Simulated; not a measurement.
# MgO (Periclase, Fm-3m): zone-centre modes against carrier density

Aim: how far do free carriers move the optical modes of MgO (Periclase, Fm-3m)?

Program: an electronic-structure code. Level of theory: DFT LDA, scalar-relativistic, plane waves, PAW; PAW set soft_1. Results are calculated unless marked as measured.

The database entry behind the starting cell differs from later determinations by our own check (about 0.1 % long), so it need not match the best structure at ambient conditions.

## Step 1: Set-up

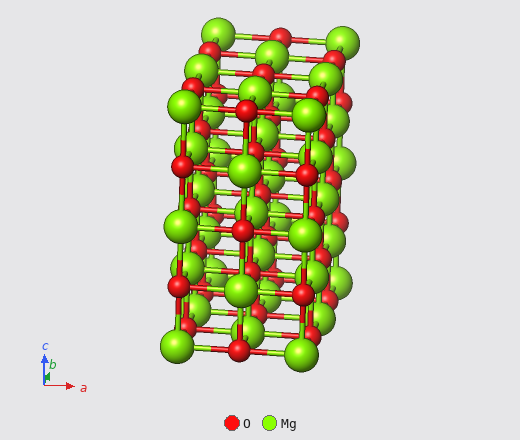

The starting structure, seen slightly off an axis (oxygen red, magnesium green). 1×2×2 cells are drawn. This picture shows the conventional cell, with its axes. Some periodic images of atoms are drawn too.

## Step 2: Bringing the structure to rest

Harmonic phonons are second derivatives at a point where the forces vanish, and they are wanted at zero stress, so atoms and cell are relaxed first.

input.yaml reads:

```yaml
crystal:
  lattice:
    - [0.0, 2.1085, 2.1085]
    - [2.1085, 0.0, 2.1085]
    - [2.1085, 2.1085, 0.0]
  atoms:
    - { symbol: O, position: [0.5, 0.5, 0.5] }
    - { symbol: Mg, position: [0.0, 0.0, 0.0] }
kpoints:
  mp_grid: { grid: [10, 10, 10] }
hamiltonian:
  xc: lda
  pseudopotentials: { kind: paw, paw: { folder: soft_1 }, xc_functional: pbe }
scf:
  occupations: { method: gaussian, width: 0.02 }
output:
  forces: true
  stress: true
  eigenvalues: true
  write_density: true
  write_potential: true
  elf: true
  volumetric_format: npy
relax:
  adjacent_minimum: "off"
  f_tol: 0.005
  max_steps: 80
  cell: { stress_tol: 0.05 }
```

On the command line:

```bash
dft run input.yaml --threads 8 --pin off --max-ram 16384MiB --backend cpu --events-out ev --progress --plain --runs-dir out
```

Numbers of over 12 decimals in the logs are rounded to 6 here.

Log:

```text
Engine: dft, aarch64-unknown-linux-gnu
Pseudopotentials: kind: paw
Pseudopotential: O, paw, valence charge 6, recommended cutoff 420 eV (normal), soft_1/O.paw
Pseudopotential: Mg, paw, valence charge 10, recommended cutoff 420 eV (normal), soft_1/Mg.paw
Functional definition: SPW92
  exchange = slater_x
  correlation = pw_c
Crystal: 2 atoms, lattice volume = 18.748 Å³
Basis set: ecut = 420 eV, 339 PW (Γ)
Bands: 12, of which v1, the nominal top of the filled ones, is band 8 counted from 1 (7 counted from 0)
Symmetry: 48 space group operations
Space group: Fm-3m (ITA 225), of the structure as read, at distance tolerance 2.7e-5 Å
k-points: 47 of 1000
Non-local potential: O, projectors of the file, l = 0: 2, l = 1: 2, l = 2: 1
Non-local potential: Mg, projectors of the file, l = 0: 3, l = 1: 2, l = 2: 1
PAW form: soft (Blöchl's): semilocal exchange-correlation on the pseudo side does not see the compensation charge
PAW frozen core: O, regenerated for the run's functional, and the local potential with it (the file was generated under x = pbe(κ = 0.804, μ = 0.219515), c = pbe(β = 0.066725))
PAW frozen core: Mg, regenerated for the run's functional, and the local potential with it (the file was generated under x = pbe(κ = 0.804, μ = 0.219515), c = pbe(β = 0.066725))
PAW one-centre angular grid: O, 110 points (default); XC on 64 Gauss nodes
PAW one-centre angular grid: Mg, 110 points (default); XC on 64 Gauss nodes
Initial density: superposition of atomic densities (chi_scale 0.1, normalization cell, long waves kept (reshape's long-wave potential 0.00 eV rms))
Initial wavefunctions: pseudopotential atomic-orbital guess
Functional: x = slater, c = lda
SCF iter   1: F=—  HF=-2460.095724 eV  |F-HF|=—  |Δ(HF+E_count)|=         —  Δρ=6.83e-2  dr2=4.50e-1  ethr=3.10e-3  ⟨swp⟩=6.0  Hψ=3452  notcnv=0
preconditioner: auto → none  [insulator: Δε(μ)=4.373 eV  Ē_g=18.047 eV  σ=0.020 eV  W_gap=1.00  n_scr=8 (ndim 8)  ℏωp=24.3 eV  f_vac=0.000  D(μ)=0.00/eV (n_scr^D=0)  ε∞_Penn≈2.8]
SCF iter   2: F=—  HF=-2460.027240 eV  |F-HF|=—  |Δ(HF+E_count)|=   6.85e-2  Δρ=2.59e-2  dr2=7.32e-2  ethr=2.81e-3  ⟨swp⟩=2.1  Hψ=1149  notcnv=0
SCF iter   3: F=—  HF=-2460.045714 eV  |F-HF|=—  |Δ(HF+E_count)|=   1.85e-2  Δρ=4.15e-3  dr2=2.09e-3  ethr=4.58e-4  ⟨swp⟩=2.6  Hψ=1007  notcnv=0
SCF iter   4: F=—  HF=-2460.047074 eV  |F-HF|=—  |Δ(HF+E_count)|=   1.36e-3  Δρ=2.75e-4  dr2=9.85e-6  ethr=1.31e-5  ⟨swp⟩=2.0  Hψ=1128  notcnv=0
SCF iter   5: F=—  HF=-2460.047073 eV  |F-HF|=—  |Δ(HF+E_count)|=   4.53e-7  Δρ=1.18e-4  dr2=1.15e-6  ethr=6.16e-8  ⟨swp⟩=2.0  Hψ=938  notcnv=0
SCF iter   6: F=-2460.047072 eV  HF=-2460.047072 eV  |F-HF|=1.91e-8  |Δ(HF+E_count)|=   7.16e-7  Δρ=1.20e-5  dr2=8.11e-9  ethr=6.25e-10  ⟨swp⟩=5.9  Hψ=3333  notcnv=0
SCF 1 converged in 6 iterations: F = -2460.047072 eV  dr2 = 8.11e-9
  greatest PAW one-centre occupation: 1.000 electrons in one spin orbital (limit 2), on the Mg atom at site 1 (counted from 0), in its partial waves of l = 1
relax step   1: F+E_penalty+E_count = -2460.04707235 eV  Δ(F+E_penalty+E_count) = +0.000e0 eV  max|allowed force component| = 6.122e-30 eV/Å  Δτ_max = 0.0000 Å  P = -6.397 GPa  Ω = 18.748 Å³  (6 SCF iters, dr2 threshold 1.00e-7 eV, accepted)
Crystal: 2 atoms, lattice volume = 18.430 Å³
Initial density: handed on by an earlier stage of this run
Initial wavefunctions: those handed on with the density
iter 1 solved again at ethr=3.14e-6 eV; its pass at ethr=3.10e-3 eV (dr2=5.02e-4 eV) is discarded
SCF iter   1: F=—  HF=-2460.058361 eV  |F-HF|=—  |Δ(HF+E_count)|=         —  Δρ=1.94e-3  dr2=4.92e-4  ethr=3.14e-6  ⟨swp⟩=2.1  Hψ=4044  notcnv=0
preconditioner: auto → none  [insulator: Δε(μ)=4.807 eV  Ē_g=18.397 eV  σ=0.020 eV  W_gap=1.00  n_scr=8 (ndim 8)  ℏωp=24.5 eV  f_vac=0.000  D(μ)=0.00/eV (n_scr^D=0)  ε∞_Penn≈2.8]
SCF iter   2: F=—  HF=-2460.058227 eV  |F-HF|=—  |Δ(HF+E_count)|=   1.33e-4  Δρ=6.11e-4  dr2=4.95e-5  ethr=3.07e-6  ⟨swp⟩=2.4  Hψ=733  notcnv=0
SCF iter   3: F=—  HF=-2460.058216 eV  |F-HF|=—  |Δ(HF+E_count)|=   1.19e-5  Δρ=1.02e-4  dr2=9.93e-7  ethr=3.10e-7  ⟨swp⟩=2.1  Hψ=688  notcnv=0
iter 4 did not close the SCF: its close was put off for the readings that it lacked (scf_convergence_deferred on its scf_iter line)
SCF iter   4: F=-2460.058215 eV  HF=-2460.058215 eV  |F-HF|=1.92e-8  |Δ(HF+E_count)|=   4.06e-8  Δρ=1.22e-5  dr2=1.72e-8  ethr=6.20e-9  ⟨swp⟩=2.1  Hψ=925  notcnv=0
iter 5 did not close the SCF: its close was put off for the readings that it lacked (scf_convergence_deferred on its scf_iter line)
SCF iter   5: F=-2460.058215 eV  HF=-2460.058215 eV  |F-HF|=2.06e-10  |Δ(HF+E_count)|=   8.78e-9  Δρ=1.92e-6  dr2=4.94e-10  ethr=1.08e-10  ⟨swp⟩=2.3  Hψ=931  notcnv=0
SCF iter   6: F=-2460.058215 eV  HF=-2460.058215 eV  |F-HF|=2.46e-11  |Δ(HF+E_count)|=  4.59e-11  Δρ=4.58e-7  dr2=1.23e-11  ethr=3.09e-12  ⟨swp⟩=4.3  Hψ=2786  notcnv=0
SCF 2 converged in 6 iterations: F = -2460.058215 eV  dr2 = 1.23e-11
relax step   2: F+E_penalty+E_count = -2460.05821546 eV  Δ(F+E_penalty+E_count) = -1.114e-2 eV  max|allowed force component| = 2.708e-29 eV/Å  Δτ_max = 0.0000 Å  P = -3.723 GPa  Ω = 18.430 Å³  energy of the carried Pulay correction = +1.066e-3 eV  (6 SCF iters, dr2 threshold 2.00e-7 eV, accepted)
Crystal: 2 atoms, lattice volume = 18.005 Å³
iter 1 solved again at ethr=5.83e-6 eV; its pass at ethr=3.10e-3 eV (dr2=9.32e-4 eV) is discarded
SCF iter   1: F=—  HF=-2460.064716 eV  |F-HF|=—  |Δ(HF+E_count)|=         —  Δρ=2.76e-3  dr2=9.83e-4  ethr=5.83e-6  ⟨swp⟩=1.0  Hψ=4144  notcnv=0
preconditioner: auto → none  [insulator: Δε(μ)=5.047 eV  Ē_g=18.672 eV  σ=0.020 eV  W_gap=1.00  n_scr=8 (ndim 8)  ℏωp=24.8 eV  f_vac=0.000  D(μ)=0.00/eV (n_scr^D=0)  ε∞_Penn≈2.8]
SCF iter   2: F=—  HF=-2460.064439 eV  |F-HF|=—  |Δ(HF+E_count)|=   2.77e-4  Δρ=8.50e-4  dr2=9.59e-5  ethr=5.83e-6  ⟨swp⟩=2.4  Hψ=819  notcnv=0
SCF iter   3: F=—  HF=-2460.064415 eV  |F-HF|=—  |Δ(HF+E_count)|=   2.38e-5  Δρ=1.49e-4  dr2=1.96e-6  ethr=6.00e-7  ⟨swp⟩=2.2  Hψ=703  notcnv=0
iter 4 did not close the SCF: its close was put off for the readings that it lacked (scf_convergence_deferred on its scf_iter line)
SCF iter   4: F=-2460.064415 eV  HF=-2460.064415 eV  |F-HF|=1.25e-8  |Δ(HF+E_count)|=   1.47e-7  Δρ=9.55e-6  dr2=1.23e-8  ethr=1.22e-8  ⟨swp⟩=1.4  Hψ=637  notcnv=0
iter 5 did not close the SCF: its close was put off for the readings that it lacked (scf_convergence_deferred on its scf_iter line)
SCF iter   5: F=-2460.064415 eV  HF=-2460.064415 eV  |F-HF|=6.32e-11  |Δ(HF+E_count)|=   2.67e-9  Δρ=2.50e-6  dr2=4.47e-10  ethr=7.71e-11  ⟨swp⟩=2.0  Hψ=931  notcnv=0
SCF iter   6: F=-2460.064415 eV  HF=-2460.064415 eV  |F-HF|=9.09e-13  |Δ(HF+E_count)|=  9.37e-11  Δρ=3.27e-7  dr2=7.49e-12  ethr=2.79e-12  ⟨swp⟩=4.9  Hψ=2574  notcnv=0
SCF 3 converged in 6 iterations: F = -2460.064415 eV  dr2 = 7.49e-12
relax step   3: F+E_penalty+E_count = -2460.06441515 eV  Δ(F+E_penalty+E_count) = -6.200e-3 eV  max|allowed force component| = 5.966e-30 eV/Å  Δτ_max = 0.0000 Å  P = +0.220 GPa  Ω = 18.005 Å³  energy of the carried Pulay correction = +2.521e-3 eV  (6 SCF iters, dr2 threshold 2.00e-7 eV, accepted)
[...]
relax step   4: F+E_penalty+E_count = -2460.06435029 eV  Δ(F+E_penalty+E_count) = +6.486e-5 eV  max|allowed force component| = 2.284e-30 eV/Å  Δτ_max = 0.0000 Å  P = -0.007 GPa  Ω = 18.028 Å³  energy of the carried Pulay correction = +2.440e-3 eV  (6 SCF iters, dr2 threshold 1.21e-7 eV, accepted)
[...]
relax step   5: F+E_penalty+E_count = -2460.06240339 eV  Δ(F+E_penalty+E_count) = +1.947e-3 eV  max|allowed force component| = 5.916e-30 eV/Å  Δτ_max = 0.0000 Å  P = -0.213 GPa  Ω = 18.028 Å³  stress off target by 2.13e-1 GPa  SCF on the basis re-selected at this cell (its energy is not comparable with the rows above)  (6 SCF iters)
[...]
relax step   6: F+E_penalty+E_count = -2460.06249132 eV  Δ(F+E_penalty+E_count) = -8.792e-5 eV  max|allowed force component| = 5.193e-30 eV/Å  Δτ_max = 0.0000 Å  P = -0.001 GPa  Ω = 18.006 Å³  energy of the carried Pulay correction = +7.328e-5 eV  (6 SCF iters, dr2 threshold 1.14e-7 eV, accepted)
iter 1 solved again at ethr=1.17e-7 eV; its pass at ethr=3.10e-3 eV (dr2=1.87e-5 eV) is discarded
SCF iter   1: F=—  HF=-2460.062276 eV  |F-HF|=—  |Δ(HF+E_count)|=         —  Δρ=3.00e-5  dr2=2.32e-8  ethr=1.17e-7  ⟨swp⟩=3.2  Hψ=5129  notcnv=0
preconditioner: auto → none  [insulator: Δε(μ)=5.029 eV  Ē_g=18.656 eV  σ=0.020 eV  W_gap=1.00  n_scr=8 (ndim 8)  ℏωp=24.8 eV  f_vac=0.000  D(μ)=0.00/eV (n_scr^D=0)  ε∞_Penn≈2.8]
SCF iter   2: F=—  HF=-2460.062277 eV  |F-HF|=—  |Δ(HF+E_count)|=   5.37e-7  Δρ=1.34e-5  dr2=3.89e-9  ethr=1.45e-10  ⟨swp⟩=2.1  Hψ=848  notcnv=0
SCF iter   3: F=—  HF=-2460.062277 eV  |F-HF|=—  |Δ(HF+E_count)|=   1.21e-9  Δρ=2.11e-6  dr2=9.35e-11  ethr=2.43e-11  ⟨swp⟩=1.1  Hψ=589  notcnv=0
iter 4 did not close the SCF: its close was put off for the readings that it lacked (scf_convergence_deferred on its scf_iter line)
SCF iter   4: F=-2460.062277 eV  HF=-2460.062277 eV  |F-HF|=4.55e-13  |Δ(HF+E_count)|=  4.41e-11  Δρ=1.01e-7  dr2=7.22e-13  ethr=1.00e-12  ⟨swp⟩=1.8  Hψ=672  notcnv=0
iter 5 did not close the SCF: its close was put off for the readings that it lacked (scf_convergence_deferred on its scf_iter line)
SCF iter   5: F=-2460.062277 eV  HF=-2460.062277 eV  |F-HF|=0.00e0  |Δ(HF+E_count)|=    0.00e0  Δρ=1.40e-8  dr2=1.63e-14  ethr=1.00e-12  ⟨swp⟩=1.0  Hψ=564  notcnv=0
iter 6 did not close the SCF: its close was put off for the readings that it lacked (scf_convergence_deferred on its scf_iter line)
SCF iter   6: F=-2460.062277 eV  HF=-2460.062277 eV  |F-HF|=4.55e-13  |Δ(HF+E_count)|=    0.00e0  Δρ=1.22e-9  dr2=1.21e-16  ethr=1.00e-12  ⟨swp⟩=1.0  Hψ=564  notcnv=0
iter 7 did not close the SCF: its close was put off for the readings that it lacked (scf_convergence_deferred on its scf_iter line)
SCF iter   7: F=-2460.062277 eV  HF=-2460.062277 eV  |F-HF|=0.00e0  |Δ(HF+E_count)|=    0.00e0  Δρ=8.06e-10  dr2=4.95e-17  ethr=1.00e-12  ⟨swp⟩=1.0  Hψ=564  notcnv=0
SCF iter   8: F=-2460.062277 eV  HF=-2460.062277 eV  |F-HF|=4.55e-13  |Δ(HF+E_count)|=  4.55e-13  Δρ=1.02e-10  dr2=7.93e-19  ethr=1.00e-12  ⟨swp⟩=2.1  Hψ=1588  notcnv=0
SCF 7 converged in 8 iterations: F = -2460.062277 eV  dr2 = 7.93e-19
relax step   7: F+E_penalty+E_count = -2460.06227658 eV  Δ(F+E_penalty+E_count) = +2.147e-4 eV  max|allowed force component| = 5.070e-30 eV/Å  Δτ_max = 0.0000 Å  P = -0.007 GPa  Ω = 18.006 Å³  stress off target by 7.20e-3 GPa  SCF on the basis re-selected at this cell (its energy is not comparable with the rows above)  (8 SCF iters)
basis re-selected at this cell: Δ(F+E_penalty+E_count) = +2.147e-4 eV, ΔP = -0.006 GPa vs the last step (what re-selecting the basis moved, of the pressure what is left beyond the Pulay correction that the steps carried, after the strain that the cell walked since its last selection, with what the two solves' SCF thresholds leave and, on support functions, any second-order correction that the steps lacked; it is no m [...]
SCF converged after 8 iterations
Free energy (F): -2460.062277 eV
Harris-Foulkes:  -2460.062277 eV  (|F-HF|=4.55e-13)
Internal energy: -2460.062277 eV  (E = F + TS)
E sigma→0 (E₀):  -2460.062277 eV
Fermi energy:    10.659776 eV
--- Per-component energies (eV) ---
  E_band       = -289.090937
  E_kinetic    = 243.463096
  E_local      = -1668.322486  (includes V_loc(G=0)·N_el)
  E_nonlocal   = 249.449615
  E_hartree    = 551.046925
  E_xc         = -99.496515
  E_vxc        = -128.369697  (∫ρ·V_xc dr)
  E_paw        = -431.150851  (= ΣΔE_a)
  E_vpaw       = -87.406146  (= ΣTr[D̂ρ^β])
  E_aug_tail   = 0.000831  (compensation charges beyond the density's cutoff)
  E_ewald      = -1305.300292
  E_core_change = 0.247401  (= ΣΔE_core)
  E_smearing   = -0.000000  (= −TS)
  E_closure    = 0.000000  (closes the sum)
  Σ components = -2460.062277   (vs F -2460.062277, Δ=0.00e0)
--- Forces (eV/Å), atoms counted from 1 ---
  atom   1  O      0.00000000    -0.00000000     0.00000000
  atom   2  Mg    -0.00000000     0.00000000    -0.00000000
  max |Σ_I F_I| component: 9.84e-30 eV/Å
--- Stress (GPa, compression-positive) ---
       -0.007198      -0.000000      -0.000000
       -0.000000      -0.007198      -0.000000
       -0.000000      -0.000000      -0.007198
  P = ⅓ Tr σ = -0.0072 GPa (-0.072 kbar)
--- Band table (eV; the first three rows and the last of 47) ---
  k-point 0: bands = [... 4 lower, -9.0479, 8.1453, 8.1453, 8.1453, 13.1742, 23.8869, 23.8869, 23.8869]
  k-point 1: bands = [... 4 lower, -8.9265, 7.4816, 8.0728, 8.0728, 13.7921, 22.6480, 24.1372, 24.1372]
  k-point 2: bands = [... 4 lower, -8.5919, 6.1105, 7.8887, 7.8887, 14.9617, 21.1649, 24.6572, 24.6572]
  k-point 46: bands = [... 4 lower, -7.2504, 4.6484, 5.4873, 6.3182, 19.1502, 20.1435, 20.4370, 24.3011]
--- Relaxed structure (5 steps of the walk, 5 accepted, 2 SCFs on fresh bases) ---
  F+E_penalty+E_count = -2460.06227658 eV   max|allowed force component| = 5.070e-30 eV/Å   (the final SCF, on the basis selected at the relaxed cell)
  cell:  # Å, volume = 18.0062 Å³
    - [0, 2.080323, 2.080323]
    - [2.080323, 0, 2.080323]
    - [2.080323, 2.080323, 0]
  atoms:
    - { symbol: O, position: [0.5, 0.5, 0.5] }
    - { symbol: Mg, position: [0, 0, 0] }
```

Elapsed: 2.7 s, on 8 threads of Arm Neoverse N1, shared host; peak memory 0.28 GiB.

Relaxation path:

| step | energy less that of the first step (eV) | largest force component (eV/Å) | pressure (GPa) | volume (Å³) |
| --- | --- | --- | --- | --- |
| 1 | 0.0000 | 0.0000 | -6.40 | 18.75 |
| 2 | -0.0111 | 0.0000 | -3.72 | 18.43 |
| 3 | -0.0173 | 0.0000 | 0.22 | 18.00 |
| 4 | -0.0173 | 0.0000 | -0.01 | 18.03 |
| 5* | -0.0153 | 0.0000 | -0.21 | 18.03 |
| 6 | -0.0154 | 0.0000 | 0.00 | 18.01 |
| 7* | -0.0152 | 0.0000 | -0.01 | 18.01 |

Relaxation steps marked * repeat the geometry before them on a plane-wave basis chosen anew for their cell, so energy and pressure can jump there.

Forces are held to the 48 operations that the run works with; a distortion that breaks them can't arise in this run.

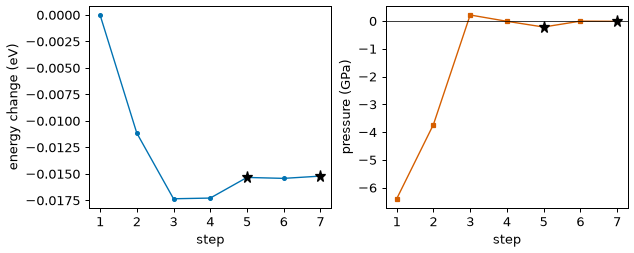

Energy and pressure along the relaxation. Stars mark steps on a basis chosen anew.

| conventional cell, symmetrised | before | after | change |
| --- | --- | --- | --- |
| a (Å) | 4.217 | 4.161 | -1.3 % |
| b (Å) | 4.217 | 4.161 | -1.3 % |
| c (Å) | 4.217 | 4.161 | -1.3 % |
| volume (Å³/atom) | 9.37 | 9.00 | -4.0 % |

Final coordinates:

```xyz
2
Lattice="0.0000 2.0803 2.0803 2.0803 0.0000 2.0803 2.0803 2.0803 0.0000" Properties=species:S:1:pos:R:3 pbc="T T T"
O     2.0803    2.0803    2.0803
Mg    0.0000    0.0000    0.0000
```

Numbers from this step:

```yaml
pressure: -0.007198 GPa
gap_on_the_k_mesh: 5.029 eV
volume_per_atom: 9.003 Å³
```

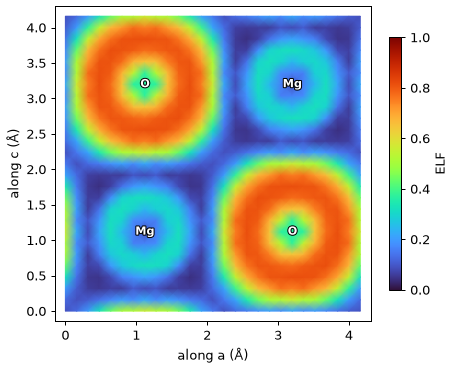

ELF in the ac plane of the conventional cell at fractional y = 0.000, with atoms of O and Mg within 0.2 Å of it. It is the smooth field of the valence electrons, not physical close to the nuclei. The map starts off the cell's origin, so that atoms lie inside it.

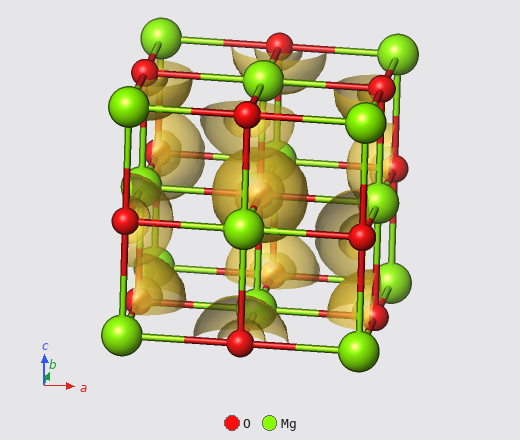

Surface of ELF = 0.74.

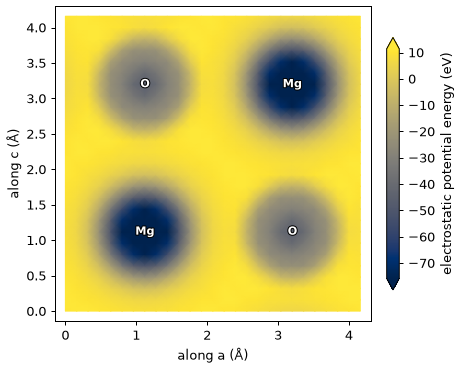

Electrostatic potential energy in the ac plane of the conventional cell at fractional y = 0.000, with atoms of O and Mg within 0.2 Å of it. With pseudopotentials it is smooth inside the atoms' cores, unlike the true potential. The map starts off the cell's origin, so that atoms lie inside it.

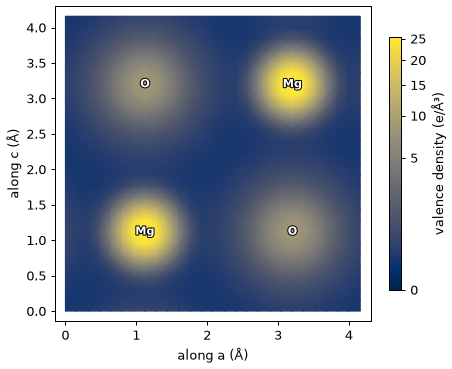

Valence density in the ac plane of the conventional cell at fractional y = 0.000, with atoms of O and Mg within 0.2 Å of it. It is the smooth field of the valence electrons, not physical close to the nuclei. The map starts off the cell's origin, so that atoms lie inside it. The colour scale is stretched toward low values.

In this step the volume went from 9.37 to 9.00 Å³/atom.

## Step 3: Tight relaxation

Phonons need small forces and stress, so the relaxation is finished with tight tolerances on 12×12×12 k points.

input.yaml reads:

```yaml
crystal:
  lattice:
    - [0.0, 2.080323002, 2.080323002]
    - [2.080323002, 0.0, 2.080323002]
    - [2.080323002, 2.080323002, 0.0]
  atoms:
    - { symbol: O, position: [0.5, 0.5, 0.5] }
    - { symbol: Mg, position: [0.0, 0.0, 0.0] }
kpoints:
  mp_grid: { grid: [12, 12, 12] }
hamiltonian:
  xc: lda
  pseudopotentials: { kind: paw, paw: { folder: soft_1 }, xc_functional: pbe }
scf:
  occupations: { method: fixed }
output:
  forces: true
  stress: true
  eigenvalues: true
relax:
  adjacent_minimum: "off"
  f_tol: 0.001
  max_steps: 60
  cell: { stress_tol: 0.01 }
```

Log:

```text
[...]
Crystal: 2 atoms, lattice volume = 18.006 Å³
Basis set: ecut = 420 eV, 339 PW (Γ)
Bands: 12, of which v1, the nominal top of the filled ones, is band 8 counted from 1 (7 counted from 0)
Symmetry: 48 space group operations
[...]
k-points: 72 of 1728
[...]
k-point 71: bands = [... 4 lower, -7.2430, 5.0450, 5.0450, 6.2762, 19.8489, 19.8489, 20.4674, 23.8944]
--- Relaxed structure (1 steps of the walk, 1 accepted, 1 SCFs on fresh bases) ---
[...]
cell:  # Å, volume = 18.0062 Å³
    - [0.0, 2.080323002, 2.080323002]
    - [2.080323002, 0.0, 2.080323002]
    - [2.080323002, 2.080323002, 0.0]
  atoms:
    - { symbol: O, position: [0.5, 0.5, 0.5] }
    - { symbol: Mg, position: [0.0, 0.0, 0.0] }
[key lines of the parts left out:]
SCF converged after 5 iterations
Free energy (F): -2460.062319 eV
Fermi energy:    8.145263 eV
P = ⅓ Tr σ = -0.0095 GPa (-0.095 kbar)
```

Wall time 1 s (8 threads); peak memory 0.27 GiB.

Little changed from the start: no atom moved by 0.005 Å and no cell edge by 0.1 %.

This step gave:

* pressure: -0.009545 GPa

The forces vanish by symmetry and the pressure is -0.010 GPa, within the tolerances set. The cell now holds 9.00 Å³/atom.

[end of part 1 of 2]

[Logs are printed without paths, hosts, clocks, repeated set-up lines and the standing remarks that a program may print on its own settings, such as how far it seeks lower states.]

[Hosts, paths, dates, database ids (printed as entryN), source tags and the programs' standing remarks are cut or masked in the printed files.]
